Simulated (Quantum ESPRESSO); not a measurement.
**CaS (Oldhamite): a worked LO-TO splitting**

Wanted: the LO mode of CaS (Oldhamite) from the TO mode and the field response.

Method: DFT LDA, scalar-relativistic, plane waves, PseudoDojo stringent norm-conserving pseudopotentials, in Quantum ESPRESSO 7.5.

The database entry behind the starting cell differs from later determinations by our own check (0.1 to 0.3 % short, probably kX units), so it need not match the best structure at ambient conditions.

## (1) Set-up

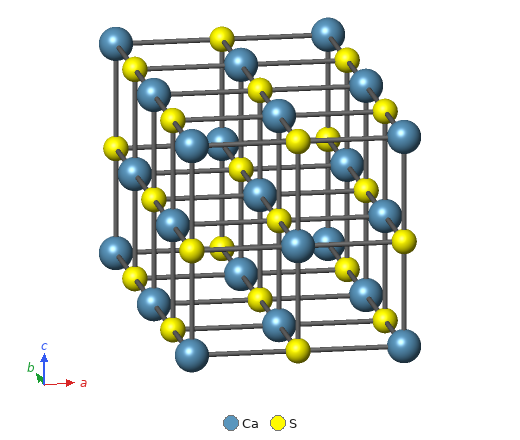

Start, viewed slightly off an axis; calcium blue, sulfur yellow. 1×2×1 cells are drawn. This picture shows the conventional cell, with its axes. Some periodic images of atoms are drawn too.

Structure file:

```cif
data_structure
_symmetry_space_group_name_H-M 'Fm-3m'
_symmetry_Int_Tables_number 225
_cell_length_a 5.5622
_cell_length_b 5.5622
_cell_length_c 5.5622
_cell_angle_alpha 90.000
_cell_angle_beta 90.000
_cell_angle_gamma 90.000
_cell_volume 172.09
loop_
_atom_site_label
_atom_site_type_symbol
_atom_site_symmetry_multiplicity
_atom_site_Wyckoff_symbol
_atom_site_fract_x
_atom_site_fract_y
_atom_site_fract_z
_atom_site_occupancy
Ca1 Ca 4 a 0.00000 0.00000 0.00000 1
S1 S 4 b 0.00000 0.50000 0.00000 1
```

This is the cell after its relaxation at this level of theory, not the database cell from which that began.

## (2) What the response run gave

A linear-response run on the relaxed cell, with the response to an electric field; only its zone-centre results are used. Cutoff 72 Ry, k mesh 8×8×8.

Output:

```text
[banners, grids, parts of the stress and lines that vanish by symmetry left out]
Program PHONON v.7.5
     Reading xml data from directory:

[...]
Exchange-correlation= PW
                           (   1   4   0   0   0   0   0)
[...]
(   8 q-points):
[...]
kinetic-energy cut-off    =      72.0000  Ry
     charge density cut-off    =     288.0000  Ry
     convergence threshold     =      1.0E-18
[...]
Exchange-correlation= PW
                           (   1   4   0   0   0   0   0)
[...]
q = (   0.0000000   0.0000000   0.0000000 )
     49 Sym.Ops. (with q -> -q+G )
     G cutoff =  402.9924  (  23973 G-vectors)     FFT grid: ( 45, 45, 45)
     number of k points=    29
[...]
Mode symmetry, O_h (m-3m)  point group:
[...]
Dielectric constant
[...]
End of electric fields calculation
          Dielectric constant in cartesian axis
          (       5.424858070      -0.000000000      -0.000000000 )
          (      -0.000000000       5.424858070       0.000000000 )
          (      -0.000000000       0.000000000       5.424858070 )
          Effective charges (d Force / dE) in cartesian axis without acoustic sum rule applied (asr)
           atom    1  Ca    Mean Z*:        2.35704
      Ex  (        2.35704       -0.00000        0.00000 )
      Ey  (       -0.00000        2.35704       -0.00000 )
      Ez  (        0.00000       -0.00000        2.35704 )
           atom    2  S     Mean Z*:       -2.36082
      Ex  (       -2.36082       -0.00000        0.00000 )
      Ey  (       -0.00000       -2.36082        0.00000 )
      Ez  (        0.00000        0.00000       -2.36082 )
          Effective charges Sum: Mean:       -0.00378
[...]
Effective charges (d Force / dE) in cartesian axis with asr applied:
           atom    1  Ca    Mean Z*:        2.35893
[...]
atom    2  S     Mean Z*:       -2.35893
[...]
Representation #   1 modes #   1   2   3
[...]
End of self-consistent calculation
     Convergence has been achieved
     Representation #   2 modes #   4   5   6
[...]
End of self-consistent calculation
     Convergence has been achieved
[...]
Dielectric constant in cartesian axis
          (       5.424858070      -0.000000000      -0.000000000 )
          (      -0.000000000       5.424858070       0.000000000 )
          (      -0.000000000       0.000000000       5.424858070 )
          Effective charges (d Force / dE) in cartesian axis without acoustic sum rule applied (asr)
           atom    1  Ca    Mean Z*:        2.35704
[...]
Mode symmetry, C_s (m)     point group:
[...]
q = (    0.530330086  -0.176776695   0.530330086 )
[...]
Mode symmetry, C_s (m)     point group:
     freq (   1-   1) =        143.6  [cm-1]   --> A''
     freq (   2-   2) =        169.1  [cm-1]   --> A'
     freq (   3-   3) =        202.9  [cm-1]   --> A'
     freq (   4-   4) =        235.0  [cm-1]   --> A''
     freq (   5-   5) =        251.4  [cm-1]   --> A'
     freq (   6-   6) =        273.4  [cm-1]   --> A'
[...]
Mode symmetry, C_2v (mm2)  point group:
[...]
q = (    0.353553391   0.000000000   0.353553391 )
[...]
Mode symmetry, C_2v (mm2)  point group:
     freq (   1-   1) =        133.9  [cm-1]   --> B_2  D_4  S_4
     freq (   2-   2) =        169.8  [cm-1]   --> B_1  D_3  S_3
     freq (   3-   3) =        212.0  [cm-1]   --> B_1  D_3  S_3
     freq (   4-   4) =        227.6  [cm-1]   --> A_1  D_1  S_1
     freq (   5-   5) =        255.5  [cm-1]   --> B_2  D_4  S_4
     freq (   6-   6) =        281.9  [cm-1]   --> A_1  D_1  S_1
[...]
Mode symmetry, D_4h(4/mmm) point group:
[...]
Convergence has been achieved
[...]
Convergence has been achieved
[...]
Convergence has been achieved
[...]
Convergence has been achieved
[...]
q = (    0.000000000  -0.707106781   0.000000000 )
[...]
freq (    5) =       7.503135 [THz] =     250.277650 [cm-1]
     freq (    6) =       8.007970 [THz] =     267.117125 [cm-1]
[...]
Mode symmetry, D_4h(4/mmm) point group:
     freq (   1-   2) =        122.3  [cm-1]   --> E_u  X_5' M_5'
     freq (   3-   3) =        185.2  [cm-1]   --> A_2u X_4' M_4'
     freq (   4-   5) =        250.3  [cm-1]   --> E_u  X_5' M_5'
     freq (   6-   6) =        267.1  [cm-1]   --> A_2u X_4' M_4'
[...]
Mode symmetry, D_2d (-42m) point group:
[...]
Representation #   1 mode #   1
[...]
Convergence has been achieved
     Representation #   2 mode #   2
[...]
Convergence has been achieved
     Representation #   3 modes #   3   4
[...]
End of self-consistent calculation
     Convergence has been achieved
     Representation #   4 modes #   5   6
[...]
End of self-consistent calculation
     Convergence has been achieved
[...]
q = (   -0.353553391  -0.707106781   0.000000000 )
[...]
freq (    1) =       4.823333 [THz] =     160.889086 [cm-1]
     freq (    2) =       4.823333 [THz] =     160.889086 [cm-1]
     freq (    3) =       6.175013 [THz] =     205.976249 [cm-1]
     freq (    4) =       6.944392 [THz] =     231.639973 [cm-1]
     freq (    5) =       7.806433 [THz] =     260.394574 [cm-1]
     freq (    6) =       7.806433 [THz] =     260.394574 [cm-1]
[...]
Mode symmetry, D_2d (-42m) point group:
     freq (   1-   2) =        160.9  [cm-1]   --> E    X_5  W_3
     freq (   3-   3) =        206.0  [cm-1]   --> B_2  X_3  W_2
     freq (   4-   4) =        231.6  [cm-1]   --> A_1  X_1  W_1
     freq (   5-   6) =        260.4  [cm-1]   --> E    X_5  W_3

   JOB DONE.
```

```csv
quantity,value
cell volume Ω (Å³),43.021
mass of Ca (u),40.078
mass of S (u),32.060
"Born charge of Ca, raw (e)",2.357
"Born charge of S, raw (e)",-2.361
ε∞,5.425
ω(TO) after the sum rule (cm⁻¹),242.6
```

## (3) The calculation

The charges must sum to zero over the cell; taking off their mean, -0.002 e, leaves Z* = 2.359 e on Ca. In the polar mode Ca moves against S, so the reduced mass is μ = 40.08 × 32.06 / 72.14 = 17.812 u.

A longitudinal wave builds up a field that adds to the restoring force: ω(LO)² = ω(TO)² + 4π Z*² / (μ Ω ε∞), in Hartree atomic units. With μ = 32469 electron masses and Ω = 290.32 bohr³ the second term is 1.3674e-06 Ha², or 65866 cm⁻² (1 Ha = 219474.6 cm⁻¹).

So ω(LO) = √(58840 + 65866) = 353.1 cm⁻¹, and by the Lyddane-Sachs-Teller relation ε₀ = ε∞ (ω(LO)/ω(TO))² = 11.50.

## (4) Check against the program

The analysis program adds the same non-analytic term to the full matrix, here for q along (1 0 0).

Output:

```text
[banner, memory and clock lines left out]
Program DYNMAT v.7.5

     Reading Dynamical Matrix from file x.dyn1
     ...Force constants read
     ...epsilon and Z* read

     Polarizability (A^3 units)
     multiply by 0.404048 for Clausius-Mossotti correction
        15.148656   -0.000000   -0.000000
        -0.000000   15.148656    0.000000
        -0.000000    0.000000   15.148656

     IR activities are in (D/A)^2/amu units

# mode   [cm-1]    [THz]      IR
    1     -0.00   -0.0000    0.0000
    2     -0.00   -0.0000    0.0000
    3      0.00    0.0000    0.0000
    4    242.57    7.2721    7.2076
    5    242.57    7.2721    7.2076
    6    353.14   10.5869    7.2076
```

ε₀ comes from the program's run without a direction of q.

```csv
quantity,by hand,program
ω(LO) (cm⁻¹),353.1,353.1
ε₀,11.50,11.50
```

## (5) Summary of results

- TO mode: 242.6 cm⁻¹
- LO mode: 353.1 cm⁻¹
- static dielectric constant: 11.50

The LO mode of CaS (Oldhamite) lies at 353 cm⁻¹, 111 cm⁻¹ above the TO mode; the formula meets the program within 0.1 cm⁻¹, as it must for a cubic crystal with one polar mode. ω(LO)² − ω(TO)² goes with Z*²/ε∞: an error of 5 % in ε∞ would move the LO mode by 4.5 cm⁻¹, and semilocal functionals tend to overestimate ε∞. These are harmonic values at zero temperature, at the volume of this functional, for the structure held cubic; stability elsewhere in the zone is no part of this calculation.

Wall times in the study that this comes from, which may hold more runs than are used here (LDA, CaS, 2 atoms, k-mesh 8×8×8, cutoff 72 Ry), on shared hosts:

| program | run | q-mesh | hardware | runs | wall time |
| --- | --- | --- | --- | --- | --- |
| Quantum ESPRESSO's pw.x | SCF | – | 4 MPI ranks of AMD EPYC 9R45 (Zen 5) | 1 | 4.7 s |
| Quantum ESPRESSO's ph.x | phonons by linear response | 4×4×4 | 4 MPI ranks of AMD EPYC 9R45 (Zen 5) | 1 | 21 min |
| Quantum ESPRESSO's dynmat.x | zone-centre modes, IR and Raman | – | 1 thread of AMD EPYC 9R45 (Zen 5) | 2 | 0.57 s each |

Each time is that of one step. Some steps read the files of earlier runs, which need not all be listed here.

[Host names and launcher messages were left out of these logs when they were recorded.]

[Logs are printed without paths, hosts, clocks, repeated set-up lines and the standing remarks that a program may print on its own settings, such as how far it seeks lower states.]

[Hosts, paths, dates, database ids (printed as entryN), source tags and the programs' standing remarks are cut or masked in the printed files.]
